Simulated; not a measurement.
# ZnSe with one H guest: a guest moving over a lattice plane, part 2 of 4

A grid of calculations on ZnSe with one H guest (9 atoms in the cell, cell charge +1), to see where the energy is lowest and how it rises around there.

DFT PBEsol, scalar-relativistic, plane waves, PAW.

## Step 6: The run at (2/6, 1/6) of the map's two axes

input.yaml reads:

```yaml
crystal:
  lattice:
    - [-4.0256375597, -4.0256375597, 0.0]
    - [-4.0256375597, 4.0256375597, 0.0]
    - [4.0256375597, 0.0, -5.5406228226]
  atoms:
    - { symbol: Zn, position: [0.5, 0.5, 0.0] }
    - { symbol: Zn, position: [0.0, 0.0, 0.0] }
    - { symbol: Zn, position: [0.0, 0.5, 0.0] }
    - { symbol: Zn, position: [0.5, 0.0, 0.0] }
    - { symbol: Se, position: [0.1161581573, 0.6161581573, 0.7323163146] }
    - { symbol: Se, position: [0.6161581573, 0.1161581573, 0.7323163146] }
    - { symbol: Se, position: [0.8838418427, 0.8838418427, 0.2676836854] }
    - { symbol: Se, position: [0.3838418427, 0.3838418427, 0.2676836854] }
    - { symbol: H, position: [-0.041696229, 0.2916371044, -0.4197305536] }
total_charge: 1
basis:
  ecutwfc: 420
kpoints:
  mp_grid: { grid: [6, 6, 6] }
hamiltonian:
  xc: pbesol
  pseudopotentials: { kind: paw, paw: { folder: soft_1 } }
scf:
  occupations: { method: gaussian, width: 0.05 }
output:
  forces: true
  stress: true
  eigenvalues: true
  write_density: true
  write_potential: true
  elf: true
  volumetric_format: npy
```

On the command line:

```
> dft run input.yaml --threads 4 --pin off --max-ram 8192MiB --backend cpu --events-out ev --progress --plain --runs-dir out
```

The log of the run:

```text
Warning: <dir> the record states the generating functional pbe (its physics header spells it `PBE`), which answers neither for hamiltonian.xc's functional nor for the pbesol family's — results may be inconsistent (PPs are generated against a specific XC)
Warning: <dir> the record states the generating functional pbe (its physics header spells it `PBE`), which answers neither for hamiltonian.xc's functional nor for the pbesol family's — results may be inconsistent (PPs are generated against a specific XC)
Warning: <dir> the record states the generating functional pbe (its physics header spells it `PBE`), which answers neither for hamiltonian.xc's functional nor for the pbesol family's — results may be inconsistent (PPs are generated against a specific XC)
Warning: RAYON_NUM_THREADS=4 ignored (pool sized by the plan → 4); use --threads N
Engine: dft, aarch64-unknown-linux-gnu
Pseudopotentials: kind: paw
Pseudopotential: Zn, paw, valence charge 12, recommended cutoff 420 eV (normal), <dir>
Pseudopotential: Se, paw, valence charge 16, recommended cutoff 420 eV (normal), <dir>
Pseudopotential: H, paw, valence charge 1, recommended cutoff 420 eV (normal), <dir>
Functional definition: PBEsol
  exchange = pbesol_x
  correlation = pbesol_c
Crystal: 9 atoms, lattice volume = 179.580 Å³
Basis set: ecut = 420 eV, 3539 PW (Γ), exchange–correlation on 80×80×96 points (8 copies of the dense FFT grid, shifted against one another)
Bands: 68, of which v1, the nominal top of the filled ones, is band 56 counted from 1 (55 counted from 0)
Symmetry: 1 space group operations
Space group: P1 (ITA 1), of the structure as read, at distance tolerance 5.6e-5 Å
k-points: 112 of 216 (time reversal used)
Non-local potential: Zn, projectors of the file, l = 0: 2, l = 1: 2, l = 2: 3, l = 3: 1
Non-local potential: Se, projectors of the file, l = 0: 2, l = 1: 2, l = 2: 3, l = 3: 1
Non-local potential: H, projectors of the file, l = 0: 2, l = 1: 1
PAW form: soft (Blöchl's): semilocal exchange-correlation on the pseudo side does not see the compensation charge
PAW frozen core: Zn, regenerated for the run's functional, and the local potential with it (the file was generated under x = pbe(κ = 0.804, μ = 0.2195149727645171), c = pbe(β = 0.06672455060314922))
PAW frozen core: Se, regenerated for the run's functional, and the local potential with it (the file was generated under x = pbe(κ = 0.804, μ = 0.2195149727645171), c = pbe(β = 0.06672455060314922))
PAW one-centre angular grid: Zn, 590 points (default); XC on 64 Gauss nodes
PAW one-centre angular grid: Se, 590 points (default); XC on 64 Gauss nodes
PAW one-centre angular grid: H, 110 points (default); XC on 64 Gauss nodes
Initial density: superposition of atomic densities (chi_scale 0.1, normalization cell, long waves kept (reshape's long-wave potential 0.12 eV rms))
Initial wavefunctions: pseudopotential atomic-orbital guess
Functional: x = pbesol(κ = 0.804, μ = 0.12345679012345678), c = pbesol(β = 0.046)
SCF iter   1: F=—  HF=-34850.814188 eV  |F-HF|=—  |Δ(HF+E_count)|=         —  Δρ=9.37e-2  dr2=1.55e1  ethr=3.10e-3  ⟨swp⟩=6.2  Hψ=31962  notcnv=0  defer=93
preconditioner: auto → Resta (q_TF=auto, 2.522 Å⁻¹)  ε∞=4.5  [insulator: Δε(μ)=0.823 eV  Ē_g=12.514 eV  σ=0.050 eV  W_gap=1.00  n_scr=44 (ndim 8)  ℏωp=23.5 eV  f_vac=0.066  D(μ)=0.00/eV (n_scr^D=0)  ε∞_Penn≈4.5]
SCF iter   2: F=—  HF=-34846.846915 eV  |F-HF|=—  |Δ(HF+E_count)|=    3.97e0  Δρ=1.61e-2  dr2=1.15e0  ethr=3.10e-3  ⟨swp⟩=3.0  Hψ=13814  notcnv=0  defer=653
SCF iter   3: F=—  HF=-34846.317301 eV  |F-HF|=—  |Δ(HF+E_count)|=   5.30e-1  Δρ=1.34e-2  dr2=4.94e-1  ethr=1.03e-3  ⟨swp⟩=2.0  Hψ=11358  notcnv=0  defer=653
SCF iter   4: F=—  HF=-34846.265201 eV  |F-HF|=—  |Δ(HF+E_count)|=   5.21e-2  Δρ=7.76e-3  dr2=7.01e-2  ethr=4.41e-4  ⟨swp⟩=3.1  Hψ=13554  notcnv=0  defer=649
SCF iter   5: F=—  HF=-34846.290859 eV  |F-HF|=—  |Δ(HF+E_count)|=   2.57e-2  Δρ=2.28e-3  dr2=7.13e-3  ethr=6.26e-5  ⟨swp⟩=2.0  Hψ=11363  notcnv=0  defer=650
SCF iter   6: F=—  HF=-34846.289793 eV  |F-HF|=—  |Δ(HF+E_count)|=   1.07e-3  Δρ=1.12e-3  dr2=1.63e-3  ethr=6.37e-6  ⟨swp⟩=2.0  Hψ=13238  notcnv=0  defer=650
SCF iter   7: F=—  HF=-34846.290132 eV  |F-HF|=—  |Δ(HF+E_count)|=   3.39e-4  Δρ=4.59e-4  dr2=3.13e-4  ethr=1.45e-6  ⟨swp⟩=2.0  Hψ=13238  notcnv=0  defer=650
SCF iter   8: F=—  HF=-34846.290360 eV  |F-HF|=—  |Δ(HF+E_count)|=   2.28e-4  Δρ=3.27e-4  dr2=1.04e-4  ethr=2.80e-7  ⟨swp⟩=2.1  Hψ=10778  notcnv=0  defer=650
SCF iter   9: F=—  HF=-34846.290325 eV  |F-HF|=—  |Δ(HF+E_count)|=   3.53e-5  Δρ=5.89e-5  dr2=4.38e-6  ethr=9.29e-8  ⟨swp⟩=2.0  Hψ=10550  notcnv=0  defer=650
SCF iter  10: F=—  HF=-34846.290351 eV  |F-HF|=—  |Δ(HF+E_count)|=   2.62e-5  Δρ=1.16e-5  dr2=2.16e-7  ethr=3.91e-9  ⟨swp⟩=2.0  Hψ=11034  notcnv=0  defer=650
SCF iter  11: F=-34846.290352 eV  HF=-34846.290352 eV  |F-HF|=2.12e-8  |Δ(HF+E_count)|=   3.96e-7  Δρ=4.55e-6  dr2=4.37e-8  ethr=8.93e-11  ⟨swp⟩=16.2  Hψ=68344  notcnv=0
SCF 1 converged in 11 iterations: F = -34846.290352 eV  dr2 = 4.37e-8
SCF converged after 11 iterations
Free energy (F): -34846.290352 eV
Harris-Foulkes:  -34846.290352 eV  (|F-HF|=2.12e-8)
Internal energy: -34846.290352 eV  (E = F + TS)
E sigma→0 (E₀):  -34846.290352 eV
Fermi energy:    7.154830 eV
--- Per-component energies (eV) ---
  E_band       = -1566.734575
  E_kinetic    = 1031.733197
  E_local      = -19895.412518  (includes V_loc(G=0)·N_el)
  E_nonlocal   = 1873.242274
  E_hartree    = 9211.866866
  E_xc         = -647.262245
  E_vxc        = -564.124904  (∫ρ·V_xc dr)
  E_paw        = -15785.320778  (= ΣΔE_a)
  E_vpaw       = -2435.899739  (= ΣTr[D̂ρ^β])
  E_aug_tail   = -0.003025  (compensation charges beyond the density's cutoff)
  E_ewald      = -10642.357354
  E_core_change = 7.223231  (= ΣΔE_core)
  E_smearing   = -0.000000  (= −TS)
  E_closure    = 0.000000  (closes the sum)
  E_deformation_potential = 12.577642  (in the stress; not in F)
  Σ components = -34846.290352   (vs F -34846.290352, Δ=0.00e0)
--- Forces (eV/Å), atoms counted from 1 ---
  atom   1  Zn     0.03768202    -0.22617389    -0.21506441
  atom   2  Zn     0.13998875     0.47908151    -0.27298917
  atom   3  Zn     0.31531801    -0.10830471    -0.38652898
  atom   4  Zn    -0.82701255    -0.12099313    -0.58687533
  atom   5  Se     1.09884118    -0.47046482     1.35032331
  atom   6  Se     0.05548400     0.06270537     0.08570544
  atom   7  Se    -0.03858969     0.32870833    -0.22764436
  atom   8  Se     0.18954396    -0.18076631     0.36194320
  atom   9  H     -0.97124597     0.23620252    -0.10885167
  max |Σ_I F_I| component: 1.80e-5 eV/Å
--- Stress (GPa, compression-positive) ---
        0.180720       1.528166      -1.199515
        1.528166       0.595964       1.226634
       -1.199514       1.226633      -0.059179
  P = ⅓ Tr σ = 0.2392 GPa (2.392 kbar)
--- Band table (eV; the first three rows and the last of 112) ---
  k-point 0: bands = ["-41.0744", "-41.0414", "-41.0327", "-40.9442", "-40.9422", "-40.3312", "-40.3281", "-40.3148", "-40.2944", "-40.2904", "-40.2824", "-40.2711", "-40.2651", "-40.2303", "-40.2266", "-40.1538", "-40.1525", "-40.1438", "-40.1371", "-40.1353", "-7.1083", "-5.9919", "-5.5404", "-5.4199", "-0.5914", "-0.3970", "-0.3415", "-0.2790", "-0.2284", "-0.1883", "-0.1223", "0.0744", "0.1409", "0.1647", "0.2273", "0.2328", "0.2702", "0.2936", "0.3010", "0.3719", "0.3947", "0.4032", "0.4695", "0.6994", "1.2493", "2.3270", "2.4469", "2.8598", "3.6468", "3.7333", "3.8475", "4.1776", "4.2154", "6.3662", "6.6093", "6.6903", "7.6194", "8.5705", "9.3918", "10.1883", "11.5266", "11.6290", "11.8260", "11.9223", "12.3384", "12.4723", "13.0174", "14.7132"]
  k-point 1: bands = ["-41.0744", "-41.0414", "-41.0327", "-40.9442", "-40.9422", "-40.3312", "-40.3281", "-40.3148", "-40.2944", "-40.2904", "-40.2824", "-40.2711", "-40.2651", "-40.2303", "-40.2266", "-40.1538", "-40.1525", "-40.1438", "-40.1371", "-40.1353", "-7.0622", "-6.0191", "-5.5451", "-5.4655", "-0.6090", "-0.4022", "-0.3440", "-0.2792", "-0.2301", "-0.1927", "-0.1408", "0.0723", "0.1336", "0.1594", "0.2207", "0.2294", "0.2627", "0.2853", "0.2938", "0.3720", "0.3934", "0.4031", "0.4694", "0.6993", "1.3420", "2.3124", "2.3513", "3.0322", "3.8295", "3.8685", "3.9655", "4.2717", "4.2955", "5.8376", "6.3768", "6.5471", "8.0481", "8.7249", "9.5226", "9.9598", "10.9008", "11.0369", "11.2493", "11.8378", "12.2192", "12.5124", "13.5757", "15.5621"]
  k-point 2: bands = ["-41.0744", "-41.0414", "-41.0327", "-40.9442", "-40.9422", "-40.3312", "-40.3281", "-40.3148", "-40.2944", "-40.2904", "-40.2824", "-40.2711", "-40.2651", "-40.2303", "-40.2266", "-40.1538", "-40.1525", "-40.1438", "-40.1371", "-40.1353", "-6.9525", "-6.0977", "-5.5763", "-5.5266", "-0.6448", "-0.4143", "-0.3425", "-0.2784", "-0.2320", "-0.2013", "-0.1806", "0.0736", "0.1093", "0.1588", "0.2061", "0.2178", "0.2499", "0.2690", "0.2852", "0.3719", "0.3916", "0.4036", "0.4692", "0.6992", "1.4756", "2.2080", "2.4652", "3.2822", "4.0622", "4.1831", "4.2641", "4.4822", "4.5234", "5.1449", "5.9830", "6.2517", "8.1278", "8.8284", "9.7233", "9.9845", "10.1251", "10.3167", "10.4045", "11.5237", "12.5002", "12.9509", "13.8594", "15.0287"]
  k-point 111: bands = ["-41.0744", "-41.0414", "-41.0327", "-40.9442", "-40.9422", "-40.3312", "-40.3281", "-40.3148", "-40.2944", "-40.2904", "-40.2824", "-40.2711", "-40.2651", "-40.2303", "-40.2266", "-40.1538", "-40.1525", "-40.1438", "-40.1371", "-40.1353", "-6.7618", "-5.8875", "-5.7768", "-5.7200", "-0.4120", "-0.0899", "-0.0455", "-0.0430", "-0.0166", "0.0164", "0.0616", "0.1019", "0.1171", "0.1367", "0.1577", "0.1684", "0.1843", "0.1974", "0.2099", "0.2171", "0.2321", "0.2624", "0.2831", "0.3029", "0.8171", "1.3885", "1.7873", "2.1143", "3.4461", "4.5958", "5.3489", "5.6139", "5.7454", "5.8811", "5.9189", "6.0157", "7.9461", "9.1568", "10.3130", "10.3529", "10.9302", "12.1657", "12.3298", "12.5368", "12.6442", "12.6667", "13.1084", "13.3580"]
```

It took 49 s on 4 threads of Arm Neoverse V2, shared host; peak memory 1.2 GiB.

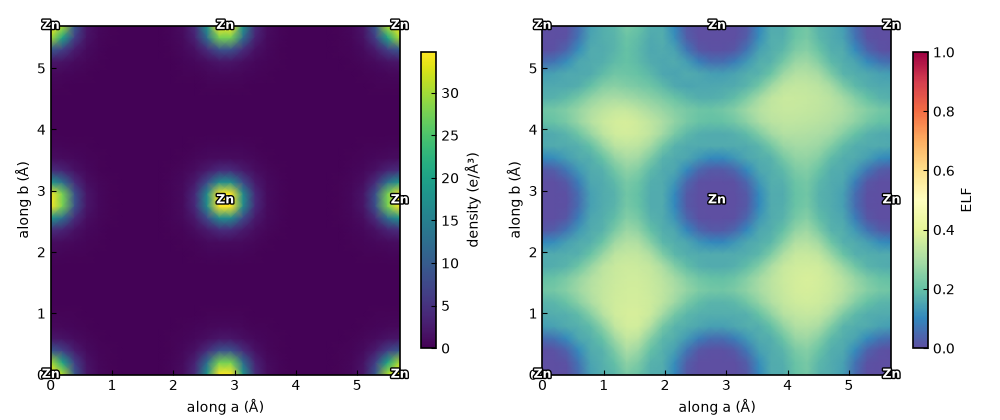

Density (left) and ELF (right) in a lattice plane of the grid's cell (edges 5.69 and 5.69 Å, at 0.000 of the third edge), which holds Zn. Only atoms in the plane are labelled; the density scale stops at 34.78 e/Å³. Both are smooth fields of the valence electrons: close to the nuclei they are not physical.

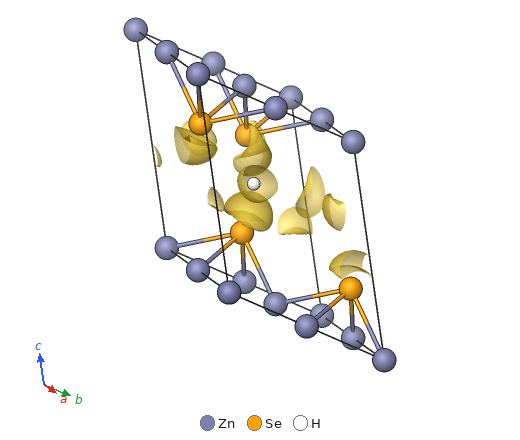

Surface of ELF = 0.81, drawn in one cell.

Maxima of ELF outside the ion cores: 1.00 at H; 0.87 beside Se, off the lines to its neighbours, 1.0 Å from Se; 0.79 on the Se–Zn line, 0.8 Å from Se.

## Step 7: Grid point (4/6, 1/6) of the map's two axes

input.yaml: that of step 6 with these lines changed.

```diff
@@ -14,3 +14,3 @@
     - { symbol: Se, position: [0.3838418427, 0.3838418427, 0.2676836854] }
-    - { symbol: H, position: [-0.041696229, 0.2916371044, -0.4197305536] }
+    - { symbol: H, position: [-0.041696229, 0.2916371044, -0.753063887] }
 total_charge: 1
```

On the command line:

```
> dft run input.yaml --threads 4 --pin off --max-ram 8192MiB --backend cpu --events-out ev --progress --plain --runs-dir out
```

The log of the run:

```text
[... 46 lines left out ...]
SCF 1 converged in 14 iterations: F = -34845.077632 eV  dr2 = 7.77e-8
SCF converged after 14 iterations
Free energy (F): -34845.077632 eV
Harris-Foulkes:  -34845.077632 eV  (|F-HF|=7.83e-8)
Internal energy: -34845.075683 eV  (E = F + TS)
E sigma→0 (E₀):  -34845.076657 eV
Entropy (-TS):   -0.001949 eV (-0.217 meV/atom)
Fermi energy:    6.556824 eV
--- Per-component energies (eV) ---
  E_band       = -1569.534900
  E_kinetic    = 1030.179167
  E_local      = -19911.652115  (includes V_loc(G=0)·N_el)
  E_nonlocal   = 1871.689058
  E_hartree    = 9218.889840
  E_xc         = -646.702885
  E_vxc        = -563.380041  (∫ρ·V_xc dr)
  E_paw        = -15784.129403  (= ΣΔE_a)
  E_vpaw       = -2434.128489  (= ΣTr[D̂ρ^β])
  E_aug_tail   = -0.002998  (compensation charges beyond the density's cutoff)
  E_ewald      = -10630.569576
  E_core_change = 7.223231  (= ΣΔE_core)
  E_smearing   = -0.001949  (= −TS)
  E_closure    = 0.000000  (closes the sum)
  E_deformation_potential = 12.577642  (in the stress; not in F)
  Σ components = -34845.077632   (vs F -34845.077632, Δ=0.00e0)
--- Forces (eV/Å), atoms counted from 1 ---
  atom   1  Zn    -0.00949879     0.06337314     0.37046468
  atom   2  Zn     0.01144088     0.07018057     0.28870477
  atom   3  Zn    -0.08123649     0.09764487     0.30312676
  atom   4  Zn     0.08138403     0.07942752     0.30117051
  atom   5  Se     0.00092091     0.13145602     0.18224445
  atom   6  Se     0.00263774     0.14860021    -0.01256496
  atom   7  Se    -0.10397341     0.19717827    -0.64200192
  atom   8  Se     0.12817741     0.21034625    -0.66687090
  atom   9  H     -0.02985232    -0.99821199    -0.12423097
  max |Σ_I F_I| component: 4.24e-5 eV/Å
--- Stress (GPa, compression-positive) ---
        0.045507      -0.054681       0.007699
       -0.054681      -0.104130       1.122286
        0.007699       1.122287       0.318570
  P = ⅓ Tr σ = 0.0866 GPa (0.866 kbar)
--- Band table (eV; the first three rows and the last of 112) ---
  k-point 0: bands = ["-40.6809", "-40.6623", "-40.6588", "-40.6554", "-40.6379", "-40.6344", "-40.5918", "-40.5889", "-40.5710", "-40.5681", "-40.3811", "-40.3746", "-40.3684", "-40.3371", "-40.3339", "-40.2345", "-40.2302", "-40.2248", "-40.2100", "-40.2074", "-6.9069", "-5.8343", "-5.6338", "-5.5112", "-0.5964", "-0.5391", "-0.4317", "-0.3416", "-0.3229", "-0.2989", "-0.2353", "-0.0128", "0.0363", "0.1050", "0.1168", "0.1273", "0.2272", "0.2424", "0.2482", "0.3274", "0.3338", "0.3436", "0.4017", "0.6266", "1.7906", "2.2457", "2.3716", "2.9070", "3.6537", "3.6765", "3.8110", "4.1117", "4.1256", "6.1738", "6.6251", "6.6391", "6.8091", "8.5073", "8.9580", "10.5956", "11.6224", "11.7918", "11.8823", "12.2547", "12.2773", "12.4044", "13.4026", "14.9356"]
  k-point 1: bands = ["-40.6809", "-40.6623", "-40.6588", "-40.6554", "-40.6379", "-40.6344", "-40.5918", "-40.5889", "-40.5710", "-40.5681", "-40.3811", "-40.3746", "-40.3684", "-40.3371", "-40.3339", "-40.2345", "-40.2302", "-40.2248", "-40.2100", "-40.2074", "-6.8546", "-5.8359", "-5.7032", "-5.5193", "-0.6307", "-0.5451", "-0.4224", "-0.3420", "-0.3244", "-0.3029", "-0.2462", "-0.0187", "0.0267", "0.1060", "0.1108", "0.1238", "0.2209", "0.2348", "0.2410", "0.3262", "0.3320", "0.3436", "0.4015", "0.6264", "1.7817", "2.2795", "2.3350", "3.0293", "3.8613", "3.8636", "3.9047", "4.1888", "4.2030", "5.8214", "6.4629", "6.4873", "6.8221", "8.5764", "9.3549", "10.2748", "11.0120", "11.1757", "11.2722", "12.1211", "12.4511", "12.4735", "13.8064", "15.5619"]
  k-point 2: bands = ["-40.6809", "-40.6623", "-40.6588", "-40.6554", "-40.6379", "-40.6344", "-40.5918", "-40.5889", "-40.5710", "-40.5681", "-40.3811", "-40.3746", "-40.3684", "-40.3371", "-40.3339", "-40.2345", "-40.2302", "-40.2248", "-40.2100", "-40.2074", "-6.7248", "-5.8741", "-5.8379", "-5.5295", "-0.6871", "-0.5575", "-0.4157", "-0.3349", "-0.3274", "-0.3107", "-0.2728", "-0.0239", "0.0052", "0.0968", "0.1062", "0.1180", "0.2111", "0.2168", "0.2305", "0.3245", "0.3293", "0.3440", "0.4011", "0.6260", "1.7616", "2.1463", "2.4841", "3.4257", "4.1011", "4.1828", "4.2222", "4.4016", "4.4072", "5.2810", "6.1278", "6.1991", "6.6059", "8.6883", "9.8587", "10.1359", "10.2451", "10.3495", "10.3754", "11.6580", "12.8273", "12.9147", "13.7943", "15.4351"]
  k-point 111: bands = ["-40.6809", "-40.6623", "-40.6588", "-40.6554", "-40.6379", "-40.6344", "-40.5918", "-40.5889", "-40.5710", "-40.5681", "-40.3811", "-40.3746", "-40.3684", "-40.3371", "-40.3339", "-40.2345", "-40.2302", "-40.2248", "-40.2100", "-40.2074", "-6.1648", "-6.1321", "-5.8767", "-5.7792", "-0.6234", "-0.2501", "-0.1866", "-0.1658", "-0.1139", "-0.0863", "-0.0588", "0.0260", "0.0566", "0.0793", "0.0842", "0.1052", "0.1372", "0.1415", "0.1575", "0.1618", "0.1680", "0.2166", "0.2306", "0.2362", "0.8864", "1.4259", "1.6934", "2.1069", "4.3677", "4.6637", "5.4312", "5.6377", "5.6439", "5.8929", "5.9149", "5.9322", "7.0760", "9.1726", "9.6239", "10.1618", "10.4860", "12.2898", "12.3406", "12.4669", "12.5554", "12.6372", "12.9725", "13.4278"]
```

Run time: 55 s. Hardware: 4 threads of Arm Neoverse V2, shared host; peak memory 1.2 GiB.

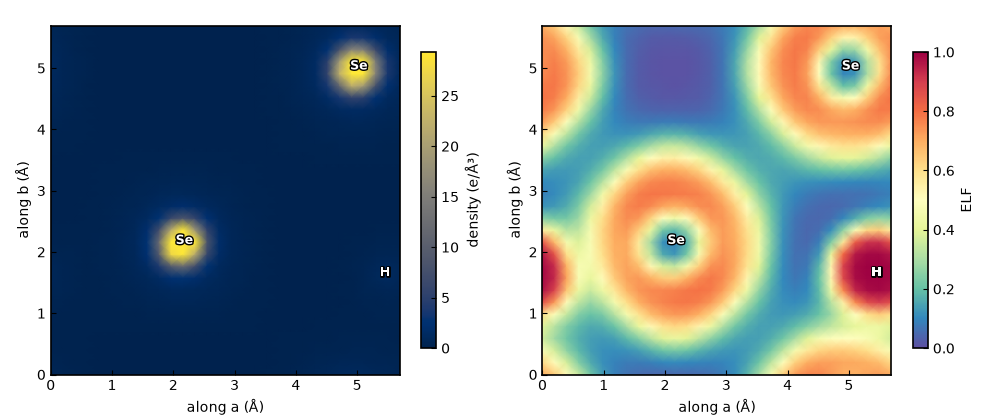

Density (left) and ELF (right) in a lattice plane of the grid's cell (edges 5.69 and 5.69 Å, at 0.247 of the third edge), which holds Se and H. Only atoms in the plane are labelled; the density scale stops at 29.33 e/Å³. Both are smooth fields of the valence electrons: close to the nuclei they are not physical.

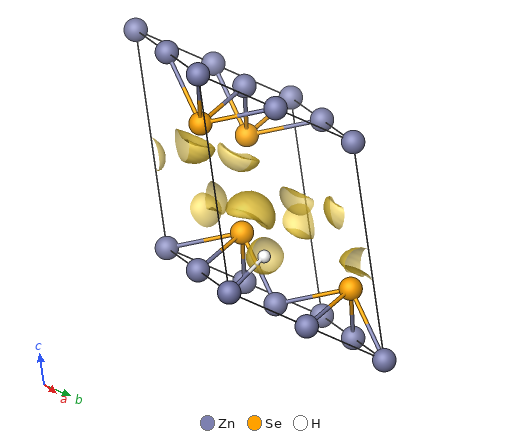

Surface of ELF = 0.82, drawn in one cell.

Maxima of ELF outside the ion cores: 1.00 at H; 0.88 beside Se, off the lines to its neighbours, 0.9 Å from Se; 0.85 on the Se–H line, 0.9 Å from Se.

[end of part 2 of 4]
